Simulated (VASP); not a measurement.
# Electron bands of BaWO₄, by element

BaWO₄ in the tetragonal space group I4₁/a; a = 5.628 Å and c = 12.646 Å. A PBEsol calculation with spin–orbit coupling by VASP (4 × 4 × 4 k-points). The size of the dots shows how much of each state lies on each element, as shares of the weight projected on atoms.

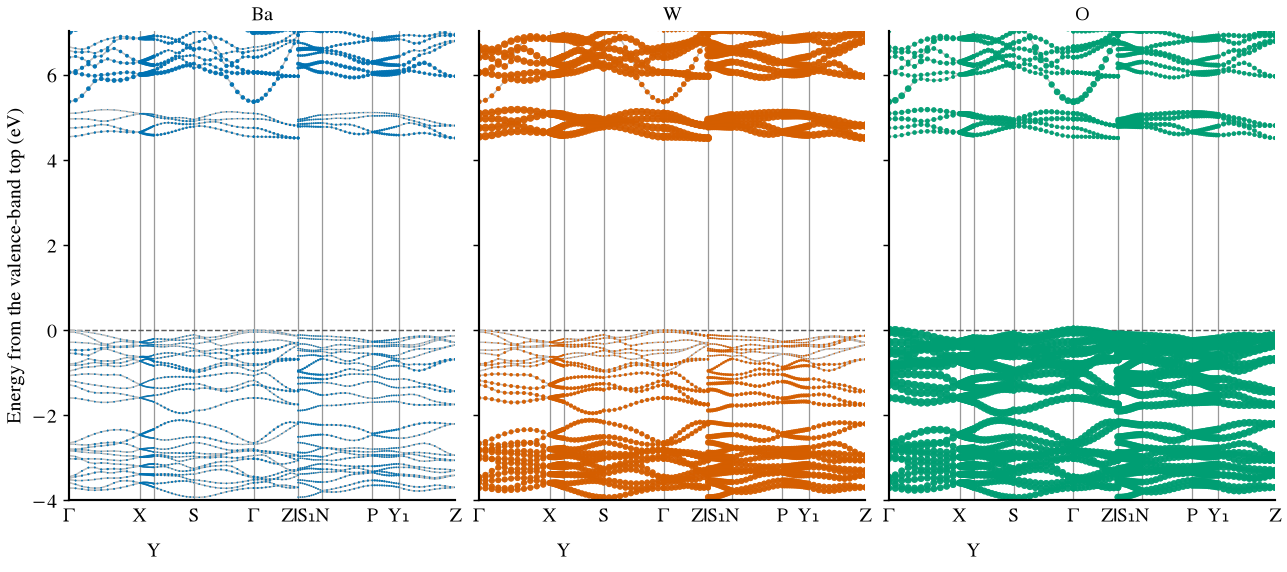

At the valence-band top, at Γ, 96 % of the weight lies on O, 3 % on W and 1 % on Ba. At the conduction-band bottom, at Z, 70 % of the weight lies on W, 20 % on O and 10 % on Ba. Along this path the valence-band top lies at Γ and the conduction-band bottom at Z. That makes an indirect gap of 4.52 eV. Vertical transitions start at 4.55 eV, at Γ. PBEsol as a rule gives too small a gap, so the measured one is probably larger.

Measured cost: 7.8 min on 8 MPI ranks of Intel Xeon 6975P-C (Granite Rapids), shared host (VASP, SCF and bands, PBEsol, spin-orbit, BaWO4, 12 atoms, k-mesh 4×4×4, cutoff 520 eV).
